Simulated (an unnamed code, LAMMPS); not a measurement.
## Liquid gamma-butyrolactone at 300 K (120 atoms): a short ab initio trajectory

Wanted: a short trajectory of liquid gamma-butyrolactone at 300 K (120 atoms) with its pair distributions.

Program: the unnamed code. Level of theory: Kohn-Sham DFT, PBE+D4, PAW (set soft_2), plane waves. Results are calculated unless marked as measured.

## 1. The structure

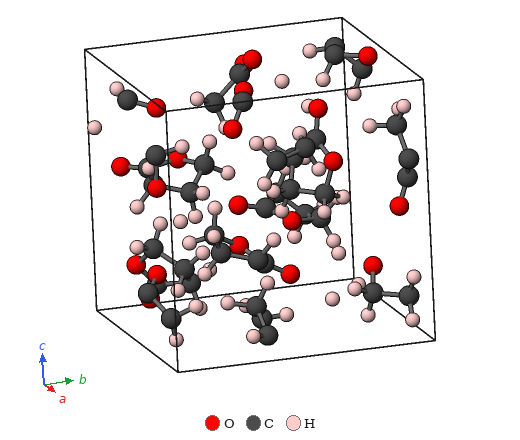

The starting structure, seen from a free direction (oxygen red, carbon dark grey, hydrogen pink). Bonds to atoms that aren't drawn are left out.

The cell holds 120 atoms: 20 O, 40 C and 60 H. Cell: a = 10.815 Å, b = 10.815 Å, c = 10.815 Å, α = 90.0°, β = 90.0°, γ = 90.0°. 10 gamma-butyrolactone placed at random, at 1.13 g/cm³; overlaps pushed apart, then 10 ps at 450 K with MMFF94 bonds, angles, torsions, charges and radii (Halgren, J. Comput. Chem. 17, 490 (1996)) in harmonic and 12-6 forms. Snapshot after 20 ps at 300 K and fixed volume.

Limits known from the start: The network of contacts between molecules at the start is that of the classical potential that made the cell. The density was typed from a rule of thumb and may lie off the real one at this temperature. Sampling is at Γ alone, for a cell whose shortest periodic width is 11 Å.

## 2. How the cell was made

A classical potential supplies the starting structure, since it reaches far longer times than DFT.

This step: classical MD, MMFF94 bonds, angles, torsions, charges and radii (Halgren, J. Comput. Chem. 17, 490 (1996)) in harmonic and 12-6 forms (LAMMPS 22 Jul 2025 - Update 4).

Input file in.lmp:

```
# liquid gamma-butyrolactone
units real
atom_style full
boundary p p p
bond_style harmonic
angle_style harmonic
dihedral_style opls
improper_style harmonic
special_bonds lj 0 0 0.5 coul 0 0 0.75
read_data data.lmp
neigh_modify delay 0 every 1 check yes one 4000
comm_modify cutoff 12.0
timestep 0.5
thermo_style custom step time temp pe press density
thermo_modify norm yes
# push overlapping molecules apart
pair_style soft 2.6
pair_coeff * * 0.0
variable a equal ramp(1,60)
fix ad all adapt 1 pair soft a * * v_a
velocity all create 450 781903 mom yes dist gaussian
fix lim all nve/limit 0.03
fix lan all langevin 450 450 50 781904 zero yes
thermo 1000
run 3000 post no
unfix ad
pair_style lj/cut/coul/long 9.0
pair_modify mix arithmetic tail yes
pair_coeff 1 1 0.0763 2.9870   # O
pair_coeff 2 2 0.0678 3.4070   # C
pair_coeff 3 3 0.0678 3.3680   # C
pair_coeff 4 4 0.0763 3.0430   # O
pair_coeff 5 5 0.0216 2.5400   # H
kspace_style pppm 1.0e-4
# [... 17 lines left out ...]
compute msd all msd com yes
thermo 5000
fix md all nvt temp 300 300 100
run 20000 post no
print "== T300: mean square displacement over the hold $(c_msd[4]:%.2f) A^2"
unfix md
uncompute msd
write_dump all custom T300.dump id type xs ys zs modify sort id
```

The run is started by

```sh
> lmp -in in.lmp -log none -nocite
```

Numbers of over 12 decimals in the logs are rounded to 6 here.

The program printed:

```text
LAMMPS (22 Jul 2025 - Update 4)
Reading data file ...
  orthogonal box = (0 0 0) to (10.81536 10.81536 10.81536)
  120 atoms
  orthogonal box = (0 0 0) to (10.81536 10.81536 10.81536)
  120 bonds
  220 angles
  280 dihedrals
  10 impropers
   Step          Time           Temp          PotEng         Press         Density
         0   0              450            0.33309613     4545.1656      1.130001
      1000   500            414.694        1.3547113      19249.088      1.130001
      2000   1000           402.05224      1.5829549      21837.72       1.130001
      3000   1500           387.07958      1.3849686      25051.53       1.130001
PPPM initialization ...
  G vector (1/distance) = 0.28980741
  grid = 6 6 6
  estimated relative force accuracy = 2.7572368e-05
   Step          Time           Temp          PotEng         Press         Density
      3000   1500           387.07958     -0.32793628     2870.3245      1.130001
      3100   1550           387.07958     -1.7937622      4193.4978      1.130001
      3200   1600           387.07958     -1.8245879      4632.7624      1.130001
      3300   1650           387.07958     -1.8760875      4413.252       1.130001
Minimization stats:
  Stopping criterion = max iterations
  Energy initial, next-to-last, final =
    -0.327936279733186   -1.8757115180057  -1.87608753187965
  Force two-norm initial, final = 467.89185 10.920459
  Iterations, force evaluations = 300 600
   Step          Time           Temp          PotEng         Press         Density
         0   0              450           -1.8760875      5219.7119      1.130001
      1000   500            460.12344     -0.6460191      1807.8606      1.130001
      2000   1000           439.43035     -0.67791439     10625.188      1.130001
   Step          Time           Temp          PotEng         Press         Density
      2000   1000           439.43035     -0.67791439     10625.188      1.130001
[... 5 lines left out ...]
   Step          Time           Temp          PotEng         Press         Density
[... 4 lines left out ...]
   Step          Time           Temp          PotEng         Press         Density
[... 2 lines left out ...]
     25000   24000          297.72831     -1.1397567      7005.7701      1.130001
     30000   29000          328.53244     -1.0469506      8322.0549      1.130001
     35000   34000          280.61119     -1.1798123      4158.6062      1.130001
     37000   36000          293.7737      -1.1834708     -1657.944       1.130001
== T300: mean square displacement over the hold 12.05 A^2
```

The input also reads data.lmp (atoms, bonds and types; not printed here).

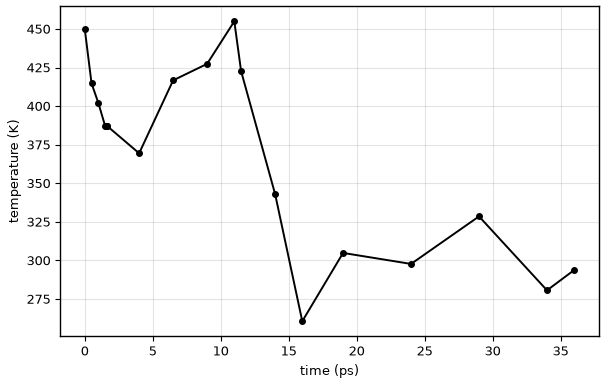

Temperature against time.

## 3. Single point at the start

A single point comes first, to see the forces before anything moves.

Input file input.yaml:

```yaml
crystal:
  lattice:
    - [10.81536, 0.0, 0.0]
    - [0.0, 10.81536, 0.0]
    - [0.0, 0.0, 10.81536]
  atoms:
    - { symbol: O, position: [0.20671, 0.58363, 0.93945] }
    - { symbol: C, position: [0.12381, 0.55707, 0.86745] }
    - { symbol: C, position: [0.13206, 0.45204, 0.77223] }
    - { symbol: C, position: [0.99322, 0.42204, 0.75788] }
    - { symbol: C, position: [0.93912, 0.54978, 0.77942] }
    - { symbol: O, position: [0.01163, 0.61066, 0.87198] }
    - { symbol: H, position: [0.16933, 0.48022, 0.6816] }
    - { symbol: H, position: [0.17842, 0.37235, 0.80663] }
    - { symbol: H, position: [0.9691, 0.37738, 0.66855] }
    - { symbol: H, position: [0.96193, 0.35566, 0.82467] }
    - { symbol: H, position: [0.84288, 0.55993, 0.80941] }
    - { symbol: H, position: [0.93697, 0.59959, 0.69086] }
    - { symbol: O, position: [0.51152, 0.08479, 0.24827] }
    - { symbol: C, position: [0.59555, 0.02163, 0.2044] }
    - { symbol: C, position: [0.69148, 0.07685, 0.12402] }
    - { symbol: C, position: [0.78293, 0.97192, 0.12357] }
    - { symbol: C, position: [0.69454, 0.86113, 0.12716] }
    - { symbol: O, position: [0.59443, 0.89546, 0.20312] }
    - { symbol: H, position: [0.65663, 0.1032, 0.03075] }
    - { symbol: H, position: [0.72846, 0.16371, 0.16882] }
    - { symbol: H, position: [0.84766, 0.96211, 0.04803] }
    - { symbol: H, position: [0.8372, 0.97791, 0.20766] }
    - { symbol: H, position: [0.73947, 0.77712, 0.16352] }
    - { symbol: H, position: [0.65538, 0.84938, 0.03418] }
    - { symbol: O, position: [0.42155, 0.13903, 0.85893] }
    - { symbol: C, position: [0.37992, 0.04168, 0.89119] }
    - { symbol: C, position: [0.25347, 0.99213, 0.86559] }
    - { symbol: C, position: [0.24908, 0.89154, 0.95819] }
    - { symbol: C, position: [0.38084, 0.84983, 0.96697] }
    - { symbol: O, position: [0.4453, 0.95826, 0.96331] }
    - { symbol: H, position: [0.18311, 0.06199, 0.88501] }
    - { symbol: H, position: [0.25016, 0.95762, 0.77308] }
    - { symbol: H, position: [0.22382, 0.9482, 0.03695] }
    - { symbol: H, position: [0.18288, 0.81492, 0.93816] }
    - { symbol: H, position: [0.4034, 0.79374, 0.88299] }
    - { symbol: H, position: [0.41216, 0.7882, 0.04543] }
    - { symbol: O, position: [0.19303, 0.50783, 0.38722] }
    - { symbol: C, position: [0.17841, 0.61753, 0.36] }
    - { symbol: C, position: [0.06506, 0.69717, 0.3807] }
    - { symbol: C, position: [0.08669, 0.79645, 0.29199] }
    - { symbol: C, position: [0.22214, 0.81449, 0.30848] }
    - { symbol: O, position: [0.26963, 0.68906, 0.3229] }
    - { symbol: H, position: [0.97381, 0.64994, 0.37118] }
    - { symbol: H, position: [0.08061, 0.73245, 0.47565] }
    - { symbol: H, position: [0.05549, 0.76106, 0.20363] }
    - { symbol: H, position: [0.04197, 0.88436, 0.30581] }
    - { symbol: H, position: [0.2538, 0.8726, 0.38702] }
    - { symbol: H, position: [0.25108, 0.85184, 0.22205] }
    - { symbol: O, position: [0.19388, 0.06049, 0.58946] }
    - { symbol: C, position: [0.26977, 0.14295, 0.59211] }
    - { symbol: C, position: [0.40162, 0.12156, 0.56164] }
    - { symbol: C, position: [0.44642, 0.24859, 0.52795] }
    - { symbol: C, position: [0.36193, 0.33198, 0.60399] }
    - { symbol: O, position: [0.24115, 0.26784, 0.60579] }
    - { symbol: H, position: [0.45772, 0.08762, 0.64193] }
    - { symbol: H, position: [0.41603, 0.04871, 0.48898] }
    - { symbol: H, position: [0.54085, 0.26662, 0.54483] }
    - { symbol: H, position: [0.43952, 0.26498, 0.43209] }
    - { symbol: H, position: [0.35658, 0.42305, 0.55964] }
    - { symbol: H, position: [0.39844, 0.34589, 0.69826] }
    - { symbol: O, position: [0.88973, 0.91858, 0.49891] }
    - { symbol: C, position: [0.87946, 0.95777, 0.60298] }
    - { symbol: C, position: [0.97071, 0.93882, 0.69662] }
    - { symbol: C, position: [0.89259, 0.9212, 0.81009] }
    - { symbol: C, position: [0.79591, 0.015, 0.78127] }
    - { symbol: O, position: [0.77584, 0.01874, 0.65072] }
    - { symbol: H, position: [0.01825, 0.84977, 0.68314] }
    - { symbol: H, position: [0.03444, 0.01416, 0.70649] }
    - { symbol: H, position: [0.84285, 0.83273, 0.80565] }
    - { symbol: H, position: [0.94838, 0.93506, 0.89323] }
    - { symbol: H, position: [0.8144, 0.11224, 0.80617] }
    - { symbol: H, position: [0.70315, 0.98994, 0.81877] }
    - { symbol: O, position: [0.60085, 0.70899, 0.82994] }
    - { symbol: C, position: [0.62378, 0.68815, 0.72004] }
    - { symbol: C, position: [0.53996, 0.62263, 0.63628] }
    - { symbol: C, position: [0.62165, 0.58086, 0.54045] }
    - { symbol: C, position: [0.70897, 0.68696, 0.53139] }
    - { symbol: O, position: [0.73332, 0.71847, 0.65791] }
    [... 36 atom lines left out ...]
    - { symbol: H, position: [0.01991, 0.33381, 0.30407] }
    - { symbol: H, position: [0.99168, 0.39595, 0.45708] }
    - { symbol: H, position: [0.92742, 0.14294, 0.34176] }
    - { symbol: H, position: [0.96138, 0.17494, 0.49024] }
    - { symbol: H, position: [0.78024, 0.23884, 0.54803] }
    - { symbol: H, position: [0.72914, 0.14962, 0.41294] }
kpoints:
  mp_grid: { grid: [1, 1, 1] }
hamiltonian:
  xc: pbe
  dispersion: d4
scf:
  occupations: { method: fixed }
output:
  forces: true
```

The run is started by

```sh
> dft run input.yaml --threads 4 --pin off --max-ram 8192MiB --backend cpu --events-out ev --progress --plain --runs-dir out
```

The program printed:

```text
Engine: dft, aarch64-unknown-linux-gnu
Pseudopotentials: kind: paw
Pseudopotential: O, paw, valence charge 6, recommended cutoff 420 eV (normal), O.paw
Pseudopotential: C, paw, valence charge 4, recommended cutoff 420 eV (normal), C.paw
Pseudopotential: H, paw, valence charge 1, recommended cutoff 420 eV (normal), H.paw
[... 5 lines on functional and potentials left out ...]
Crystal: 120 atoms, lattice volume = 1265.094 Å³
Basis set: ecut = 420 eV, 24837 PW (Γ), exchange–correlation on 150×150×150 points (8 copies of the dense FFT grid, shifted against one another)
Bands: 290, of which v1, the nominal top of the filled ones, is band 170 counted from 1 (169 counted from 0)
Symmetry: 1 space group operations
Space group: P1 (ITA 1), of the structure as read, at distance tolerance 1.1e-4 Å
k-points: 1
[... 7 lines on functional and potentials left out ...]
Initial density: superposition of atomic densities (neutral atoms: chi_scale 0, normalization atom), corrected by the library's trained network
Initial wavefunctions: pseudopotential atomic-orbital guess
Functional: x = pbe(κ = 0.804, μ = 0.219515), c = pbe(β = 0.066725)
SCF iter   1: F=—  HF=-22338.510119 eV  |F-HF|=—  |Δ(HF+E_count)|=         —  Δρ=6.32e-3  dr2=4.94e-1  ethr=1.77e-3  ⟨swp⟩=5.0  Hψ=925  notcnv=0  defer=115
preconditioner: auto → Resta (q_TF=auto, 2.192 Å⁻¹)  ε∞=2.3  [insulator: Δε(μ)=4.622 eV  Ē_g=16.597 eV  n_scr=250 (ndim 8)  ℏωp=19.3 eV  f_vac=0.248  ε∞_Penn≈2.3]
SCF iter   2: F=—  HF=-22338.437570 eV  |F-HF|=—  |Δ(HF+E_count)|=   7.25e-2  Δρ=3.51e-3  dr2=1.16e-1  ethr=1.45e-4  ⟨swp⟩=2.0  Hψ=462  notcnv=0  defer=116
SCF iter   3: F=—  HF=-22338.432672 eV  |F-HF|=—  |Δ(HF+E_count)|=   4.90e-3  Δρ=1.66e-3  dr2=3.65e-2  ethr=3.40e-5  ⟨swp⟩=2.0  Hψ=340  notcnv=0  defer=47
automatic band count: iteration 3 solves 219 bands in place of 290: the levels show a gap, and the empty bands left out lie too high to hold charge; the band table lists the bands solved (type scf.n_extra_bands for more)
SCF iter   4: F=—  HF=-22338.432311 eV  |F-HF|=—  |Δ(HF+E_count)|=   3.61e-4  Δρ=4.77e-4  dr2=3.52e-3  ethr=1.07e-5  ⟨swp⟩=3.0  Hψ=340  notcnv=0  defer=47
SCF iter   5: F=—  HF=-22338.432433 eV  |F-HF|=—  |Δ(HF+E_count)|=   1.21e-4  Δρ=2.51e-4  dr2=8.14e-4  ethr=1.04e-6  ⟨swp⟩=2.0  Hψ=394  notcnv=0  defer=47
SCF iter   6: F=—  HF=-22338.432362 eV  |F-HF|=—  |Δ(HF+E_count)|=   7.03e-5  Δρ=9.75e-5  dr2=1.20e-4  ethr=2.39e-7  ⟨swp⟩=2.0  Hψ=349  notcnv=0  defer=44
SCF iter   7: F=—  HF=-22338.432344 eV  |F-HF|=—  |Δ(HF+E_count)|=   1.78e-5  Δρ=4.82e-5  dr2=2.67e-5  ethr=3.52e-8  ⟨swp⟩=3.0  Hψ=344  notcnv=0  defer=43
SCF iter   8: F=—  HF=-22338.430865 eV  |F-HF|=—  |Δ(HF+E_count)|=   1.48e-3  Δρ=1.78e-5  dr2=3.33e-6  ethr=7.84e-9  ⟨swp⟩=3.0  Hψ=347  notcnv=0  defer=40
SCF iter   9: F=—  HF=-22338.430865 eV  |F-HF|=—  |Δ(HF+E_count)|=   2.90e-7  Δρ=5.10e-6  dr2=3.45e-7  ethr=9.79e-10  ⟨swp⟩=2.0  Hψ=333  notcnv=0  defer=40
SCF iter  10: F=-22338.430865 eV  HF=-22338.430865 eV  |F-HF|=7.25e-8  |Δ(HF+E_count)|=   4.80e-8  Δρ=2.85e-6  dr2=9.52e-8  ethr=2.94e-11  ⟨swp⟩=4.0  Hψ=701  notcnv=0
SCF 1 converged in 10 iterations: F = -22338.430865 eV  dr2 = 9.52e-8
  greatest PAW one-centre occupation: 0.879 electrons in one spin orbital (limit 2), on the O atom at site 24 (counted from 0), in its partial waves of l = 0
SCF converged after 10 iterations
Free energy (F): -22338.430865 eV
Harris-Foulkes:  -22338.430865 eV  (|F-HF|=7.25e-8)
Internal energy: -22338.430865 eV  (E = F + TS)
E sigma→0 (E₀):  -22338.430865 eV
Fermi energy:    -0.758776 eV
--- Per-component energies (eV) ---
  E_band       = -2765.036447
  E_kinetic    = 8003.453231
  E_local      = -26630.205343  (includes V_loc(G=0)·N_el)
  E_nonlocal   = 2156.936879
  E_hartree    = 9844.195888
  E_xc         = -3931.638164
  E_vxc        = -4949.088105  (∫ρ·V_xc dr)
  E_paw        = -7173.745281  (= ΣΔE_a)
  E_vpaw       = -1034.487391  (= ΣTr[D̂ρ^β])
  E_aug_tail   = -0.032895  (compensation charges beyond the density's cutoff)
  E_ewald      = -4601.536209
  E_disp       = -5.858972  (pairwise vdW)
  E_smearing   = -0.000000  (= −TS)
  E_closure    = 0.000000  (closes the sum)
  Σ components = -22338.430865   (vs F -22338.430865, Δ=0.00e0)
--- Forces (eV/Å), atoms counted from 1 ---
  atom   1  O     -0.48623367     0.33807201    -0.24730222
  atom   2  C      2.16956808    -0.72506088     0.71165814
  atom   3  C     -1.91656982     0.68166680    -0.19908090
  atom   4  C      0.06861144     0.02537931    -0.68593687
  atom   5  C     -1.87078766     0.02422442    -0.98067168
  atom   6  O      0.38312021    -0.14632431    -0.49529554
  atom   7  H      0.15421516     0.17200197     0.36458513
  atom   8  H      0.93008657    -0.44316654     0.39924180
  atom   9  H      0.08146940     0.62357662     0.16072548
  atom  10  H     -0.11034295    -0.36920277     0.89800857
  atom  11  H      0.01927244    -0.58341665     0.21681927
  atom  12  H      0.55943044     0.46990976     0.01673192
  atom  13  O      0.59879575    -1.13108613     0.53621759
  atom  14  C     -3.23586387     1.56760432    -0.30902560
[...]
atom 119  H     -0.84119938     0.31320404    -0.63473744
  atom 120  H     -0.50066548     0.29588654     0.36472065
  max |Σ_I F_I| component: 1.52e-4 eV/Å
```

Run time: 16 s. Hardware: 4 threads of Arm Neoverse N1, shared host; peak memory 1.3 GiB.

The column dr2 measures how far the density is from self-consistency, as an energy; F and HF (Harris–Foulkes) agree once it is small.

The run gave:

* free energy: -22338.4309 eV
* free energy per atom: -186.1536 eV/atom
* SCF cycles: 10
* r.m.s. force component: 0.96 eV/Å
* longest force: 3.901 eV/Å
* Fermi energy: -0.7588 eV

The r.m.s. force component of 0.96 eV/Å sets the starting point.

Neighbours are counted within 1.34 Å (H-C), 1.85 Å (C-C), 1.73 Å (C-O).

Length of the force by element and coordination:

```
element  coordination  atoms  mean length of the force (eV/Å)  spread  least  most
      C           all     40                             2.02   0.990  0.254  3.90
      C             3     10                             2.24    1.04  0.294  3.90
      C             4     30                             1.95   0.962  0.254  3.70
      H           all     60                            0.855   0.422  0.328  2.74
      O           all     20                             1.76   0.784  0.642  3.59
      O             1     10                             1.42   0.597  0.642  2.66
      O             2     10                             2.10   0.806  0.643  3.59
```

[end of part 1 of 2]

[Logs are printed without paths, hosts, clocks, repeated set-up lines and the standing remarks that a program may print on its own settings, such as how far it seeks lower states.]

[Hosts, paths, dates, database ids (printed as entryN), source tags and the programs' standing remarks are cut or masked in the printed files.]

[The MMFF94 radii named for the starting cell were scaled by 0.96; in molecules described by MMFF94, hydrogen bound to N, O or S took a small fixed 12-6 site in their place.]
